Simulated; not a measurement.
# Preparing Li3VO4 (Pmn2_1) as a host crystal, part 3 of 3

Before any defect goes in: Li3VO4 (Pmn2_1) at rest, and how it screens a charge.

Plane-wave PAW DFPT, PBEsol; dielectric tensors, Born charges and zone-centre modes of the host (the session's first sound run).

So far. Step 2 (Dielectric tensors of the host): The principal values of the electronic dielectric tensor are 3.13, 3.25 and 3.33. The principal values of the static dielectric tensor are 6.29, 6.65 and 7.70.

## (6) Defect free supercell relaxed from displaced atoms

This step: plane-wave PAW DFT, PBEsol; relaxation of the defect-free supercell from random displacements, a test of the host's stability.

Input file pristine.rattled/input.yaml:

```yaml
crystal:
  lattice:
    - [-6.2860121637, 5.4179606667, 4.9216573602]
    - [6.2860121637, -5.4179606667, 4.9216573602]
    - [6.2860121637, 5.4179606667, -4.9216573602]
  atoms:
    - { symbol: Li, position: [0.3391445132, 0.128833533, 0.457799152] }
    - { symbol: Li, position: [0.3391445132, 0.628833533, 0.957799152] }
    - { symbol: Li, position: [0.8391445132, 0.128833533, 0.957799152] }
    - { symbol: Li, position: [0.8391445132, 0.628833533, 0.457799152] }
    - { symbol: Li, position: [0.421034381, 0.3813453611, 0.292200848] }
    - { symbol: Li, position: [0.421034381, 0.8813453611, 0.792200848] }
    - { symbol: Li, position: [0.921034381, 0.3813453611, 0.792200848] }
    - { symbol: Li, position: [0.921034381, 0.8813453611, 0.292200848] }
    - { symbol: Li, position: [0.421034381, 0.128833533, 0.0396890198] }
    - { symbol: Li, position: [0.421034381, 0.628833533, 0.5396890198] }
    - { symbol: Li, position: [0.921034381, 0.128833533, 0.5396890198] }
    - { symbol: Li, position: [0.921034381, 0.628833533, 0.0396890198] }
    - { symbol: Li, position: [0.3391445132, 0.3813453611, 0.7103109802] }
    - { symbol: Li, position: [0.3391445132, 0.8813453611, 0.2103109802] }
    - { symbol: Li, position: [0.8391445132, 0.3813453611, 0.2103109802] }
    - { symbol: Li, position: [0.8391445132, 0.8813453611, 0.7103109802] }
    - { symbol: Li, position: [0.0886183467, 0.2553376531, 0.3332806935] }
    - { symbol: Li, position: [0.0886183467, 0.7553376531, 0.8332806935] }
    - { symbol: Li, position: [0.5886183467, 0.2553376531, 0.8332806935] }
    - { symbol: Li, position: [0.5886183467, 0.7553376531, 0.3332806935] }
    - { symbol: Li, position: [0.1720569596, 0.2553376531, 0.9167193065] }
    - { symbol: Li, position: [0.1720569596, 0.7553376531, 0.4167193065] }
    - { symbol: Li, position: [0.6720569596, 0.2553376531, 0.4167193065] }
    - { symbol: Li, position: [0.6720569596, 0.7553376531, 0.9167193065] }
    - { symbol: V, position: [0.0854685392, 0.0005265814, 0.0849419578] }
    - { symbol: V, position: [0.0854685392, 0.5005265814, 0.5849419578] }
    - { symbol: V, position: [0.5854685392, 0.0005265814, 0.5849419578] }
    - { symbol: V, position: [0.5854685392, 0.5005265814, 0.0849419578] }
    - { symbol: V, position: [0.1655846236, 0.0005265814, 0.6650580422] }
    - { symbol: V, position: [0.1655846236, 0.5005265814, 0.1650580422] }
    - { symbol: V, position: [0.6655846236, 0.0005265814, 0.1650580422] }
    - { symbol: V, position: [0.6655846236, 0.5005265814, 0.6650580422] }
    - { symbol: O, position: [0.2151925677, 0.167659199, 0.2723466253] }
    - { symbol: O, position: [0.2151925677, 0.667659199, 0.7723466253] }
    - { symbol: O, position: [0.7151925677, 0.167659199, 0.7723466253] }
    - { symbol: O, position: [0.7151925677, 0.667659199, 0.2723466253] }
    - { symbol: O, position: [0.4131487247, 0.3268281098, 0.0863206149] }
    - { symbol: O, position: [0.4131487247, 0.8268281098, 0.5863206149] }
    - { symbol: O, position: [0.9131487247, 0.3268281098, 0.5863206149] }
    - { symbol: O, position: [0.9131487247, 0.8268281098, 0.0863206149] }
    - { symbol: O, position: [0.2151925677, 0.4428459423, 0.5475333687] }
    - { symbol: O, position: [0.2151925677, 0.9428459423, 0.0475333687] }
    - { symbol: O, position: [0.7151925677, 0.4428459423, 0.0475333687] }
    - { symbol: O, position: [0.7151925677, 0.9428459423, 0.5475333687] }
    - { symbol: O, position: [0.1453125737, 0.4428459423, 0.9776533747] }
    - { symbol: O, position: [0.1453125737, 0.9428459423, 0.4776533747] }
    - { symbol: O, position: [0.6453125737, 0.4428459423, 0.4776533747] }
    - { symbol: O, position: [0.6453125737, 0.9428459423, 0.9776533747] }
    - { symbol: O, position: [0.1453125737, 0.167659199, 0.7024666313] }
    - { symbol: O, position: [0.1453125737, 0.667659199, 0.2024666313] }
    - { symbol: O, position: [0.6453125737, 0.167659199, 0.2024666313] }
    - { symbol: O, position: [0.6453125737, 0.667659199, 0.7024666313] }
    - { symbol: O, position: [0.3700256149, 0.0545216202, 0.8155039946] }
    - { symbol: O, position: [0.3700256149, 0.5545216202, 0.3155039946] }
    - { symbol: O, position: [0.8700256149, 0.0545216202, 0.3155039946] }
    - { symbol: O, position: [0.8700256149, 0.5545216202, 0.8155039946] }
    - { symbol: O, position: [0.4890176256, 0.0545216202, 0.4344960054] }
    - { symbol: O, position: [0.4890176256, 0.5545216202, 0.9344960054] }
    - { symbol: O, position: [0.9890176256, 0.0545216202, 0.9344960054] }
    - { symbol: O, position: [0.9890176256, 0.5545216202, 0.4344960054] }
    - { symbol: O, position: [0.4905074949, 0.3268281098, 0.6636793851] }
    - { symbol: O, position: [0.4905074949, 0.8268281098, 0.1636793851] }
    - { symbol: O, position: [0.9905074949, 0.3268281098, 0.1636793851] }
    - { symbol: O, position: [0.9905074949, 0.8268281098, 0.6636793851] }
basis:
  ecutwfc: 420
  xc_grid: 2
hamiltonian:
  xc: pbesol
kpoints:
  mp_grid: { grid: [1, 1, 1] }
scf:
  occupations: { method: fermi_dirac, width: 0.01 }
  max_iter: 80
output:
  forces: true
relax:
  f_tol: 0.01
  max_steps: 120
  random_displacement: { amplitude: 0.08, seed: 57 }
checkpoint:
  write: "../pristine.rattled.run"
  compress: false
  write_wavefunctions: false
  write_every: 100000
```

Launch:

```sh
dft run input.yaml --threads 4 --pin off --max-ram 7536MiB --backend cpu --events-out ev --progress --plain --runs-dir out
```

Numbers of over 12 decimals in the logs are rounded to 6 here.

What it wrote:

```text
[...]
Crystal: 64 atoms, lattice volume = 670.475 Å³
Basis set: ecut = 420 eV, 13091 PW (Γ), exchange–correlation on 144×144×144 points (8 copies of the dense FFT grid, shifted against one another)
Bands: 248, of which v1, the nominal top of the filled ones, is band 184 counted from 1 (183 counted from 0)
Symmetry: 1 space group operations
k-points: 1
[...]
SCF iter   1: F=—  HF=-45970.345182 eV  |F-HF|=—  |Δ(HF+E_count)|=         —  Δρ=1.26e-2  dr2=8.96e-1  ethr=1.77e-3  ⟨swp⟩=6.0  Hψ=819  notcnv=0  defer=38
[...]
SCF iter  10: F=-45970.134521 eV  HF=-45970.134522 eV  |F-HF|=8.78e-7  |Δ(HF+E_count)|=   2.12e-6  Δρ=1.61e-5  dr2=2.38e-6  ethr=6.79e-10  ⟨swp⟩=3.0  Hψ=612  notcnv=0
SCF 1 converged in 10 iterations: F = -45970.134521 eV  dr2 = 2.38e-6
[...]
relax step   1: F+E_penalty+E_count = -45970.13452142 eV  Δ(F+E_penalty+E_count) = +0.000e0 eV  max|allowed force component| = 4.904e0 eV/Å  Δτ_max = 0.0000 Å  (10 SCF iters, dr2 threshold 2.50e-6 eV, accepted)
[...]
relax step   2: F+E_penalty+E_count = -45972.47469935 eV  Δ(F+E_penalty+E_count) = -2.340e0 eV  max|allowed force component| = 2.009e0 eV/Å  Δτ_max = 0.0656 Å  (8 SCF iters, dr2 threshold 1.00e-4 eV, accepted)
relax step   3: F+E_penalty+E_count = -45973.26110658 eV  Δ(F+E_penalty+E_count) = -7.864e-1 eV  max|allowed force component| = 8.569e-2 eV/Å  Δτ_max = 0.0796 Å  (8 SCF iters, dr2 threshold 1.00e-4 eV, accepted)
relax step   4: F+E_penalty+E_count = -45973.26652293 eV  Δ(F+E_penalty+E_count) = -5.416e-3 eV  max|allowed force component| = 5.196e-3 eV/Å  Δτ_max = 0.0130 Å  (8 SCF iters, dr2 threshold 4.59e-7 eV, accepted)
iter 1 solved again at ethr=5.42e-11 eV; its pass at ethr=3.10e-3 eV (dr2=1.99e-7 eV) is discarded
[...]
SCF iter   3: F=-45973.266523 eV  HF=-45973.266523 eV  |F-HF|=1.02e-8  |Δ(HF+E_count)|=   1.84e-8  Δρ=1.53e-6  dr2=1.93e-8  ethr=2.72e-11  ⟨swp⟩=2.0  Hψ=662  notcnv=0
SCF 5 converged in 3 iterations: F = -45973.266523 eV  dr2 = 1.93e-8
relax step   5: F+E_penalty+E_count = -45973.26652306 eV  Δ(F+E_penalty+E_count) = -1.280e-7 eV  max|allowed force component| = 5.191e-3 eV/Å  Δτ_max = 0.0000 Å  (3 SCF iters, accepted)
SCF converged after 3 iterations
Free energy (F): -45973.266523 eV
[...]
Internal energy: -45973.266523 eV  (E = F + TS)
E sigma→0 (E₀):  -45973.266523 eV
Fermi energy:    5.099345 eV
[...]
--- Forces (eV/Å), atoms counted from 1 ---
  atom   1  Li     0.00121223    -0.00136159    -0.00073375
  atom   2  Li     0.00114950    -0.00054651    -0.00085481
  atom   3  Li     0.00117681    -0.00014130    -0.00255582
  atom   4  Li    -0.00217344    -0.00165684    -0.00179390
  atom   5  Li     0.00038694     0.00102201    -0.00112057
  atom   6  Li     0.00162830     0.00052113    -0.00197001
  atom   7  Li     0.00023083     0.00132694    -0.00261816
  atom   8  Li     0.00210270     0.00071572    -0.00051068
  atom   9  Li    -0.00260691     0.00121575    -0.00172458
  atom  10  Li     0.00089906    -0.00023147    -0.00447849
  atom  11  Li    -0.00103538    -0.00109662     0.00316975
  atom  12  Li    -0.00182158     0.00030195     0.00049901
  atom  13  Li    -0.00250285     0.00013178    -0.00263836
  atom  14  Li    -0.00278480    -0.00036883     0.00020101
  atom  15  Li     0.00194325    -0.00152977    -0.00387606
  atom  16  Li     0.00132336     0.00003468    -0.00022101
  atom  17  Li    -0.00086603    -0.00043219     0.00129470
  atom  18  Li    -0.00029191    -0.00054307     0.00096720
  atom  19  Li    -0.00032706    -0.00266755     0.00089015
  atom  20  Li    -0.00005322    -0.00151053    -0.00099681
  atom  21  Li    -0.00080236    -0.00060745     0.00258049
  atom  22  Li     0.00086767     0.00223770    -0.00160481
  atom  23  Li     0.00075289     0.00252224     0.00074069
  atom  24  Li     0.00033851     0.00068337     0.00277332
  atom  25  V      0.00185536    -0.00102575     0.00067167
  atom  26  V     -0.00343498     0.00020301     0.00023589
  atom  27  V     -0.00189454     0.00519110     0.00251268
  atom  28  V     -0.00302298     0.00486507     0.00227199
  atom  29  V     -0.00320712     0.00057225     0.00363221
  atom  30  V      0.00092866    -0.00371332     0.00123068
  atom  31  V      0.00007665     0.00022138     0.00464152
  atom  32  V     -0.00250250    -0.00501606     0.00289880
  atom  33  O     -0.00124881    -0.00201110     0.00213340
  atom  34  O      0.00463833     0.00091400     0.00002689
  atom  35  O      0.00273049     0.00102412     0.00255222
  atom  36  O      0.00252981     0.00053875     0.00246270
  atom  37  O     -0.00028692    -0.00314173    -0.00079389
  atom  38  O     -0.00190539    -0.00357385    -0.00106039
  atom  39  O      0.00006315    -0.00225808     0.00036628
  atom  40  O     -0.00143278    -0.00117352    -0.00346980
[...]
atom  53  O      0.00175657    -0.00390344     0.00216579
  atom  54  O     -0.00028872    -0.00223864     0.00006689
  atom  55  O     -0.00129389     0.00196073     0.00280690
  atom  56  O      0.00014572    -0.00011261     0.00158536
  atom  57  O      0.00204927    -0.00126962    -0.00288540
  atom  58  O      0.00130364     0.00288917     0.00132057
  atom  59  O     -0.00139887     0.00239699     0.00147449
  atom  60  O      0.00219069    -0.00067954     0.00130789
  atom  61  O     -0.00016452     0.00257482    -0.00031136
  atom  62  O     -0.00046602     0.00333459    -0.00184432
  atom  63  O     -0.00140138     0.00431534     0.00131316
  atom  64  O      0.00125923     0.00138612    -0.00451843
  max |Σ_I F_I| component: 1.23e-5 eV/Å
--- Relaxed structure (5 steps of the walk, 5 accepted, 0 SCFs on fresh bases) ---
  F+E_penalty+E_count = -45973.26652306 eV   max|allowed force component| = 5.191e-3 eV/Å
  atoms:
    - { symbol: Li, position: [0.339705, 0.129307, 0.457541] }
    - { symbol: Li, position: [0.339543, 0.629259, 0.957416] }
    - { symbol: Li, position: [0.839621, 0.129307, 0.957451] }
    - { symbol: Li, position: [0.839689, 0.629410, 0.457591] }
    - { symbol: Li, position: [0.421482, 0.381907, 0.292006] }
    - { symbol: Li, position: [0.421538, 0.881886, 0.791928] }
    - { symbol: Li, position: [0.921495, 0.381945, 0.791905] }
    - { symbol: Li, position: [0.921524, 0.881859, 0.291982] }
    - { symbol: Li, position: [0.421516, 0.129370, 0.039469] }
    - { symbol: Li, position: [0.421631, 0.629439, 0.539338] }
    - { symbol: Li, position: [0.921416, 0.129197, 0.539500] }
    - { symbol: Li, position: [0.921457, 0.629333, 0.039453] }
    - { symbol: Li, position: [0.339669, 0.382048, 0.710063] }
    - { symbol: Li, position: [0.339523, 0.881886, 0.210131] }
    - { symbol: Li, position: [0.839740, 0.381931, 0.210057] }
    - { symbol: Li, position: [0.839577, 0.881800, 0.710116] }
    - { symbol: Li, position: [0.088973, 0.255819, 0.332998] }
    - { symbol: Li, position: [0.089183, 0.755959, 0.833024] }
    - { symbol: Li, position: [0.589193, 0.255922, 0.833127] }
    - { symbol: Li, position: [0.589221, 0.756041, 0.332983] }
    - { symbol: Li, position: [0.172587, 0.255893, 0.916506] }
    - { symbol: Li, position: [0.172598, 0.755912, 0.416431] }
    - { symbol: Li, position: [0.672650, 0.255988, 0.416392] }
    - { symbol: Li, position: [0.672521, 0.755851, 0.916504] }
    - { symbol: V, position: [0.085988, 0.001066, 0.084764] }
    - { symbol: V, position: [0.085959, 0.501020, 0.584671] }
    - { symbol: V, position: [0.585980, 0.001064, 0.584703] }
    - { symbol: V, position: [0.585928, 0.501016, 0.084721] }
    - { symbol: V, position: [0.166113, 0.001127, 0.664808] }
    - { symbol: V, position: [0.166025, 0.501049, 0.164715] }
    - { symbol: V, position: [0.665887, 0.000955, 0.164707] }
    - { symbol: V, position: [0.666002, 0.501031, 0.664797] }
    - { symbol: O, position: [0.215676, 0.168263, 0.272110] }
    - { symbol: O, position: [0.215711, 0.668277, 0.771956] }
    - { symbol: O, position: [0.715665, 0.168278, 0.772005] }
    - { symbol: O, position: [0.715657, 0.668256, 0.272015] }
    - { symbol: O, position: [0.413751, 0.327423, 0.086162] }
    - { symbol: O, position: [0.413753, 0.827482, 0.586091] }
    - { symbol: O, position: [0.913773, 0.327405, 0.586097] }
    - { symbol: O, position: [0.913753, 0.827474, 0.086134] }
    - { symbol: O, position: [0.215713, 0.443504, 0.547123] }
    - { symbol: O, position: [0.215700, 0.943459, 0.047249] }
    - { symbol: O, position: [0.715756, 0.443506, 0.047287] }
    - { symbol: O, position: [0.715739, 0.943431, 0.547305] }
    - { symbol: O, position: [0.145904, 0.443485, 0.977364] }
    - { symbol: O, position: [0.146065, 0.943474, 0.477501] }
    - { symbol: O, position: [0.645965, 0.443521, 0.477474] }
    - { symbol: O, position: [0.645935, 0.943454, 0.977437] }
    - { symbol: O, position: [0.146091, 0.168408, 0.702284] }
    - { symbol: O, position: [0.145901, 0.668260, 0.202282] }
    - { symbol: O, position: [0.645972, 0.168283, 0.202245] }
    - { symbol: O, position: [0.645882, 0.668250, 0.702319] }
    - { symbol: O, position: [0.370481, 0.054989, 0.815294] }
    - { symbol: O, position: [0.370487, 0.555065, 0.315163] }
    - { symbol: O, position: [0.870244, 0.054853, 0.315225] }
    - { symbol: O, position: [0.870451, 0.555047, 0.815253] }
    - { symbol: O, position: [0.489640, 0.055093, 0.434226] }
    - { symbol: O, position: [0.489423, 0.554961, 0.934236] }
    - { symbol: O, position: [0.989496, 0.055033, 0.934292] }
    - { symbol: O, position: [0.989439, 0.554963, 0.434206] }
    - { symbol: O, position: [0.491029, 0.327410, 0.663403] }
    - { symbol: O, position: [0.490813, 0.827371, 0.163251] }
    - { symbol: O, position: [0.991023, 0.327424, 0.163310] }
    - { symbol: O, position: [0.991091, 0.827537, 0.663393] }
```

Wall time 12 s (4 threads of Intel Xeon 6975P-C (Granite Rapids), shared host); peak memory 0.95 GiB.

Step by step:

| step | energy less that of the first step (eV) | largest force component (eV/Å) |
| --- | --- | --- |
| 1 | 0.0000 | 4.9041 |
| 2 | -2.3402 | 2.0092 |
| 3 | -3.1266 | 0.0857 |
| 4 | -3.1320 | 0.0052 |
| 5 | -3.1320 | 0.0052 |

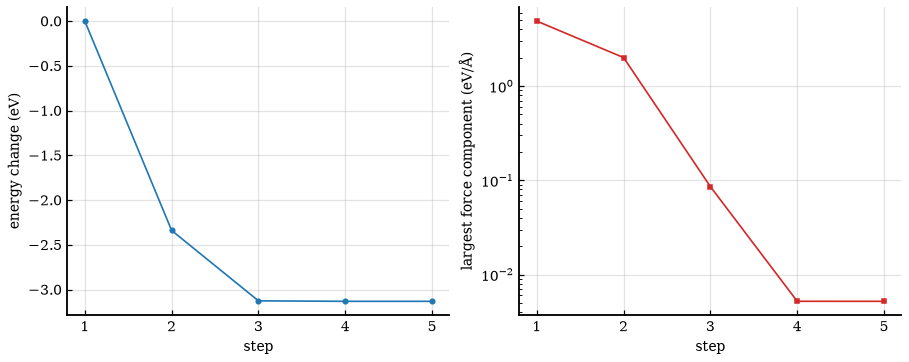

Energy and largest force along the relaxation.

The relaxation ends 49 meV an atom lower than the displaced start, with a largest force component of 0.0052 eV/Å.

## (7) Summary of results

| Item | Value |
| --- | --- |
| electronic dielectric constant | principal values (3.13, 3.25, 3.33) |
| static dielectric constant | principal values (6.29, 6.65, 7.70) |
| gap on the k-mesh of the response run (PBEsol) | 4.07 eV |
| supercell relaxed in its symmetry less the displaced and relaxed one | 0.000 eV |
| energy an atom at the zone centre alone less that on the dense mesh | 0.001 eV |

**Reading.** Step 6: The energy fell by 3.132 eV from the randomly displaced start; the atoms end within 0.005 Å of the sites as typed, once the mean shift is taken out. The displaced cell ends within 0.01 eV of the symmetric one relaxed in its symmetry, so no lower structure shows in this supercell. The k-mesh can miss the band edges, so this gap is an upper bound at this level. All at zero temperature.

[Logs are printed without paths, hosts, clocks, repeated set-up lines and the standing remarks that a program may print on its own settings, such as how far it seeks lower states.]

[Hosts, paths, dates, database ids (printed as entryN), source tags and the programs' standing remarks are cut or masked in the printed files.]

[Runs of the host that timed out are not shown.]

[For some hosts the program warned that the k-mesh of the response run may be too coarse for force constants and the static dielectric constant; such warnings are not always shown.]
